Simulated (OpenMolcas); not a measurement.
# Cr⁴⁺ among point charges: CASSCF and CASPT2 levels and susceptibility

Aim: the splitting of the states of Cr⁴⁺ in the field of 5 point charges, its lowest levels with spin-orbit coupling and its magnetic susceptibility.

The numbers are computed with OpenMolcas 26.06 (state-averaged CASSCF and CASPT2, spin-orbit coupling by RASSI with atomic mean-field integrals), except any that are marked as measured or tabulated.

### 1 What is computed

| Item | Value |
| --- | --- |
| Species | Cr⁴⁺ (chromium, Z = 24, 20 electrons) |
| Basis | ANO-RCC-VTZP [6s5p3d2f1g], 59 functions |
| Scalar Hamiltonian | DKH2, point nucleus |
| Inactive shells | 1s 2s 2p 3s 3p |
| Active space | 2 electrons in 5 orbitals (3d) |
| Some configurations of this space | 3d² |
| Orbitals | optimised for each spin and parity, averaged over all roots |

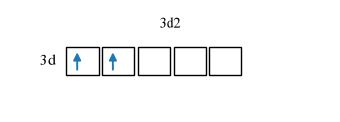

The shells outside the core, filled by Hund's rule for the drawing.

The ion sits among 5 point charges of -2 e arranged as a square pyramid (C4v), 1.92 Å from the ion, with the axial distance 1.766 Å.

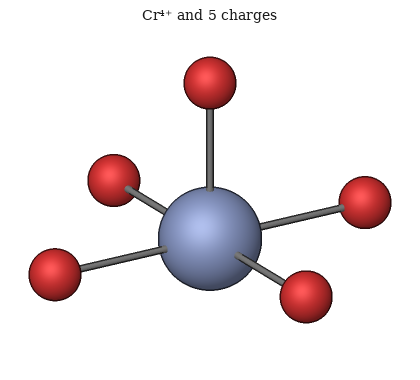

The ion and the point charges (red).

Each step is its own input file, run in one work folder so that later steps find the files of earlier ones. Labels, J, g values, rates, χT and fits are worked out afterwards by a script from the matrices that RASSI stores.

### 2 Basis and integrals

a.inp

```
&GATEWAY
Coord
1

Cr 0.0 0.0 0.0
Basis=ANO-RCC-VTZP
Group=NoSym
NoMove
AngMom=0.0 0.0 0.0
AMFI
XField
5 Angstrom 0
1.920000 0.000000 0.000000 -2.000000
0.000000 1.920000 0.000000 -2.000000
-1.920000 0.000000 0.000000 -2.000000
0.000000 -1.920000 0.000000 -2.000000
0.000000 0.000000 1.766400 -2.000000
&SEWARD
```

The run is started by

```bash
$ OMP_NUM_THREADS=1 MOLCAS_MEM=1689 MOLCAS_PROJECT=a pymolcas a.inp > a.log
```

Log:

```text
Basis set label: CR.ANO-RCC...6S5P3D2F1G.

      Electronic valence basis set:
      ------------------
      Associated Effective Charge  24.000000 au
      Associated Actual Charge     24.000000 au
      Nuclear Model: Point charge

      Shell  nPrim  nBasis  Cartesian Spherical Contaminant
         s      21       6        X
         p      15       5        X
         d      10       3                 X
         f       6       2                 X
         g       4       1                 X
                  Relativistic Douglas-Kroll-Hess integrals:
                    - DKH order of Hamiltonian: 2
                    - DKH order of Properties : 0
                  Atomic mean-field integrals
```

### 3 CASSCF: triplets, 10 roots

a.inp

```
&RASSCF
FileOrb=start.orb
Symmetry=1
Spin=3
nActEl=2 0 0
Inactive=9
Ras2=5
CIRoot=10 10 1
SDav=10
CIMx=300
Iter=120 100
PrWF=0.3
OrbListing=Nothing
MaxOrb=0
LevShft=1.5
>>> COPY $Project.JobIph JOB001
```

The run is started by

```bash
$ OMP_NUM_THREADS=1 MOLCAS_MEM=1689 MOLCAS_PROJECT=a pymolcas a.inp > a.log
```

start.orb holds the contracted functions of the basis, ordered by shell, or the orbitals of the step before.

Log (excerpt; [...] marks lines left out):

```text
[...]
      Number of active orbitals                  5
[...]
      Spin quantum number                      1.0
[...]
      Active orbitals                            5
[...]
      Number of CSFs                            10
      Number of root(s) required                10
[...]
      Convergence after 12 iterations
[...]
      Natural orbitals and occupation numbers for root  1
      sym 1:   0.088347   0.911653  -0.000000   0.911653   0.088347
      Natural orbitals and occupation numbers for root  2
      sym 1:   0.978088   0.978088   0.021912   0.021912  -0.000000
      Natural orbitals and occupation numbers for root  3
      sym 1:   0.978088   0.021912  -0.000000   0.978088   0.021912
::    RASSCF root number  1 Total energy:  -1057.26077500
::    RASSCF root number  2 Total energy:  -1057.25516438
::    RASSCF root number  3 Total energy:  -1057.25516438
[...]
::    RASSCF root number  7 Total energy:  -1057.23057664
::    RASSCF root number  8 Total energy:  -1057.16828618
::    RASSCF root number  9 Total energy:  -1057.16828618
::    RASSCF root number 10 Total energy:  -1057.13915925
```

### 4 CASSCF: singlets, 15 roots

a.inp

```
&RASSCF
FileOrb=start.orb
Symmetry=1
Spin=1
nActEl=2 0 0
Inactive=9
Ras2=5
CIRoot=15 15 1
SDav=15
CIMx=300
Iter=120 100
PrWF=0.3
OrbListing=Nothing
MaxOrb=0
>>> COPY $Project.JobIph JOB002
```

The run is started by

```bash
$ OMP_NUM_THREADS=1 MOLCAS_MEM=1689 MOLCAS_PROJECT=a pymolcas a.inp > a.log
```

Log (excerpt; [...] marks lines left out):

```text
[...]
      Number of active orbitals                  5
[...]
      Spin quantum number                      0.0
[...]
      Active orbitals                            5
[...]
      Number of CSFs                            15
      Number of root(s) required                15
[...]
 ###    WARNING: Large orbital rotation.                                     ###
 ###                                                                         ###
 ###                                                                         ###
[...]
      Convergence after 15 iterations
[...]
      Natural orbitals and occupation numbers for root  1
      sym 1:   0.318510   0.681490   0.318510   0.681490   0.000000
      Natural orbitals and occupation numbers for root  2
      sym 1:   0.000000   0.819882   0.180118   0.819882   0.180118
      Natural orbitals and occupation numbers for root  3
      sym 1:   0.747134   0.747137   0.252864   0.252865   0.000000
::    RASSCF root number  1 Total energy:  -1057.18674539
::    RASSCF root number  2 Total energy:  -1057.18303553
::    RASSCF root number  3 Total energy:  -1057.17752604
[...]
::    RASSCF root number 12 Total energy:  -1057.12937034
::    RASSCF root number 13 Total energy:  -1057.10684722
::    RASSCF root number 14 Total energy:  -1057.10568858
::    RASSCF root number 15 Total energy:  -1056.96826212
```

### 5 State interaction with spin-orbit coupling

a.inp

```
&RASSI
NrOfJobIphs=2 10 15
1 2 3 4 5 6 7 8 9 10
1 2 3 4 5 6 7 8 9 10 11 12 13 14 15
IphNames
JOB001
JOB002
EJob
SpinOrbit
DIPRint=1.0
SOCoupling=1000.0
Subsets=2
Property=9
'ANGMOM' 1 'ANGMOM' 2 'ANGMOM' 3 'MLTPL  1' 1 'MLTPL  1' 2 'MLTPL  1' 3
'AMFI' 1 'AMFI' 2 'AMFI' 3
SOProperty=3
'ANGMOM' 1 'ANGMOM' 2 'ANGMOM' 3
```

The run is started by

```bash
$ OMP_NUM_THREADS=1 MOLCAS_MEM=1689 MOLCAS_PROJECT=a pymolcas a.inp > a.log
```

Log:

```text
SPIN-FREE ENERGIES:
  (Shifted by EMIN (a.u.) =      -1057.2607750022)

 SF State       Relative EMIN(au)   Rel lowest level(eV)    D:o, cm**(-1)      L_eff

     1             0.0000000000        0.0000000000              0.0000         3.0
     2             0.0056106257        0.1526729040           1231.3900         3.0
     3             0.0056106257        0.1526729040           1231.3900         3.0
     4             0.0136455016        0.3713130159           2994.8414         3.0
     5             0.0196878787        0.5357344730           4320.9899         3.0
     6             0.0196878787        0.5357344730           4320.9899         3.0
     7             0.0301983634        0.8217393298           6627.7747         3.0
    11             0.0740296153        2.0144484550          16247.6225         2.2
    12             0.0777394723        2.1153988084          17061.8420         2.4
    13             0.0832489577        2.2653195416          18271.0343         2.2
    14             0.0832489609        2.2653196284          18271.0350         2.2
    15             0.0899766721        2.4483899775          19747.5969         2.1
     8             0.0924888244        2.5167491241          20298.9506         1.1
     9             0.0924888244        2.5167491241          20298.9506         1.1
    16             0.1090147453        2.9664423416          23925.9710         4.0
    17             0.1114127290        3.0316948004          24452.2676         3.9
    18             0.1114127300        3.0316948298          24452.2679         3.9
    19             0.1153518662        3.1388841852          25316.8083         3.9
    10             0.1216157553        3.3093332916          26691.5731         1.1
    20             0.1282474969        3.4897921737          28147.0721         3.7
    21             0.1314046598        3.5757029510          28839.9893         3.9
    22             0.1314046613        3.5757029943          28839.9896         3.9
    23             0.1539277811        4.1885883058          33783.2430         4.0
    24             0.1550864217        4.2201165215          34037.5352         3.9
    25             0.2925128866        7.9596811386          64199.1580         0.3
     Dipole printing threshold changed to   1.00000000E+00

++ Dipole transition strengths (spin-free states):
   -----------------------------------------------
     for osc. strength at least  1.00000000E+00

  ( Max oscillator strength is only    4.1290565851665037E-005 )
--
Eigenvalues of complex Hamiltonian:
   -----------------------------------
  (Shifted by EMIN (a.u.) =      -1057.2607750022)

 SO State       Relative EMIN(au)   Rel lowest level(eV)    D:o, cm**(-1)     J-value

     1            -0.0009515928        0.0000000000              0.0000         2.6
     2            -0.0004929097        0.0124814039            100.6693         2.7
     3            -0.0004929097        0.0124814039            100.6693         2.7
     4             0.0050506246        0.1633286574           1317.3345         2.2
     5             0.0053921707        0.1726225990           1392.2952         2.8
     6             0.0055884134        0.1779626347           1435.3654         2.6
     7             0.0057254635        0.1816919583           1465.4445         3.0
     8             0.0057254635        0.1816919583           1465.4445         3.0
     9             0.0062263320        0.1953212849           1575.3724         3.4
    10             0.0137641957        0.4004370042           3229.7423         2.8
    11             0.0137641957        0.4004370042           3229.7423         2.8
    12             0.0141284255        0.4103482031           3309.6815         3.1
    13             0.0177866451        0.5098934295           4112.5679         1.7
    14             0.0181962656        0.5210397717           4202.4692         2.0
    15             0.0195463802        0.5577782609           4498.7851         2.0
    16             0.0195463802        0.5577782609           4498.7851         2.0
    17             0.0213702990        0.6074096202           4899.0890         1.8
    18             0.0214067680        0.6084019909           4907.0930         1.9
    19             0.0304847451        0.8554263323           6899.4787         2.7
    20             0.0304847451        0.8554263324           6899.4787         2.7
    21             0.0305063801        0.8560150521           6904.2270         2.9
    22             0.0739687841        2.0386873139          16443.1221         1.3
    23             0.0775559949        2.1363002929          17230.4239         1.6
    24             0.0830217959        2.2850323136          18430.0285         2.0
    25             0.0830217990        2.2850323981          18430.0292         2.0
    26             0.0893036205        2.4559694692          19808.7297         1.8
    27             0.0917589878        2.5227834171          20347.6205         1.1
    28             0.0923069799        2.5376950441          20467.8909         1.2
    29             0.0927108189        2.5486840623          20556.5233         1.3
    30             0.0927108190        2.5486840643          20556.5233         1.3
    31             0.0933715856        2.5666644385          20701.5448         1.1
    32             0.0934408903        2.5685503169          20716.7554         1.1
    33             0.1090369902        2.9929418162          24139.7037         4.0
    34             0.1114292137        3.0580375334          24664.7361         3.7
    35             0.1114292148        3.0580375628          24664.7363         3.7
    36             0.1153953257        3.1659609388          25535.1971         3.4
    37             0.1216853458        3.3371211049          26915.6969         1.4
    38             0.1216853458        3.3371211046          26915.6969         1.4
    39             0.1217269357        3.3382528239          26924.8248         1.7
    40             0.1282975590        3.5170485932          28366.9100         3.2
    41             0.1314382465        3.6025110532          29056.2112         2.9
Weights of the five most important spin-orbit-free states for each spin-orbit state.

 SO State  Total energy (au)           Spin-free states, spin, and weights
 -------------------------------------------------------------------------------------------------------
    1        -0.000952       1 1.0  0.8756    2 1.0  0.0597    3 1.0  0.0597    6 1.0  0.0023    5 1.0  0.0023
    2        -0.000493       1 1.0  0.9285    3 1.0  0.0593    2 1.0  0.0093    6 1.0  0.0014    4 1.0  0.0008
    3        -0.000493       1 1.0  0.9285    2 1.0  0.0593    3 1.0  0.0093    5 1.0  0.0014    4 1.0  0.0008
    4         0.005051       2 1.0  0.4663    3 1.0  0.4663    4 1.0  0.0567    5 1.0  0.0050    6 1.0  0.0050
    5         0.005392       3 1.0  0.4971    2 1.0  0.4971    5 1.0  0.0029    6 1.0  0.0029   23 0.0  0.0000
    6         0.005588       2 1.0  0.4952    3 1.0  0.4952    6 1.0  0.0043    5 1.0  0.0043    7 1.0  0.0008
    7         0.005725       3 1.0  0.8960    1 1.0  0.0690    4 1.0  0.0333    7 1.0  0.0012    6 1.0  0.0001
    8         0.005725       2 1.0  0.8960    1 1.0  0.0690    4 1.0  0.0333    7 1.0  0.0012    5 1.0  0.0001
    9         0.006226       3 1.0  0.4376    2 1.0  0.4376    1 1.0  0.1220    6 1.0  0.0012    5 1.0  0.0012
   10         0.013764       4 1.0  0.9574    3 1.0  0.0344    7 1.0  0.0065    1 1.0  0.0005    6 1.0  0.0003
   11         0.013764       4 1.0  0.9574    2 1.0  0.0344    7 1.0  0.0065    1 1.0  0.0005    5 1.0  0.0003
   12         0.014128       4 1.0  0.9403    2 1.0  0.0293    3 1.0  0.0293    5 1.0  0.0004    6 1.0  0.0004
```

These steps took 18 s in all on 1 thread, shared host.

States without spin-orbit coupling:

```
  state  degeneracy  E (cm-1)  free-ion L (%)
triplet           1         0          F (97)
triplet           2      1231          F (99)
triplet           1      2995         F (100)
triplet           2      4321          F (98)
triplet           1      6628         F (100)
singlet           1     16248          D (94)
singlet           1     17062          D (83)
singlet           2     18271          D (92)
singlet           1     19748          D (95)
triplet           2     20299          P (98)
singlet           1     23926          G (99)
singlet           2     24452          G (96)
singlet           1     25317          G (94)
triplet           1     26692          P (97)
singlet           1     28147          G (83)
singlet           2     28840          G (96)
singlet           1     33783         G (100)
singlet           1     34038          G (96)
singlet           1     64199          S (97)
```

With spin-orbit coupling:

```
E (cm-1)  Degeneracy  2S+1               g
     0.0           1     3                
   100.7           2     3  0.00 0.00 3.80
    1317           1     3                
    1392           1     3                
    1435           1     3                
    1465           2     3  0.00 0.00 0.39
    1575           1     3                
    3230           2     3  0.00 0.00 3.19
    3310           1     3                
    4113           1     3                
    4202           1     3                
    4499           2     3  0.00 0.00 4.27
    4899           1     3                
    4907           1     3                
    6899           2     3  0.00 0.00 4.69
    6904           1     3                
   16443           1     1                
   17230           1     1                
   18430           2     1  0.00 0.00 1.82
   19809           1     1                
   20348           1     3                
   20468           1     3                
   20557           2     3  0.00 0.00 1.95
   20702           1     3
```

Principal g values are given for doublets only; a zero marks a field direction without first-order Zeeman splitting.

Powder χT (cm³ K/mol): 0.01 at 2 K, 0.02 at 5 K, 0.03 at 10 K, 0.06 at 20 K, 0.19 at 50 K, 0.36 at 100 K, 0.47 at 150 K, 0.55 at 200 K, 0.62 at 250 K, 0.68 at 300 K.

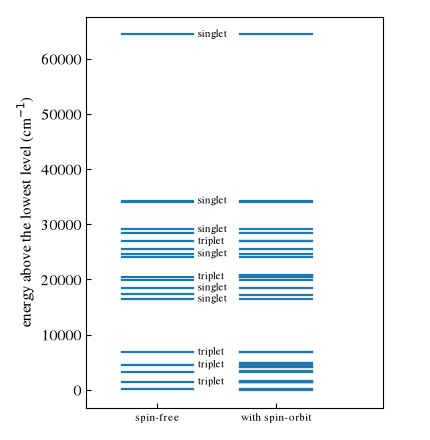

The states in the field without (left) and with (right) spin-orbit coupling.

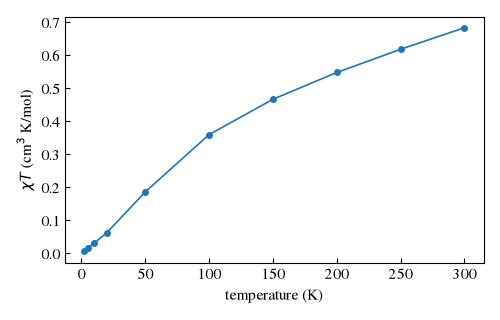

χT against temperature.

Orbitals of the lowest block (energies include the constant potential of the surroundings):

```
shell     space  energy (hartree)  mean occupation  ⟨r²⟩ (bohr²)
   1s  inactive         -221.5591            2.000       0.00539
   2s  inactive          -26.1828            2.000        0.1000
   2p  inactive          -21.8129            6.000        0.0823
   3s  inactive           -2.7999            2.000         0.883
   3p  inactive           -1.4660            6.000         1.000
   3d      RAS2                              2.000          1.31
```

[end of part 1 of 2]
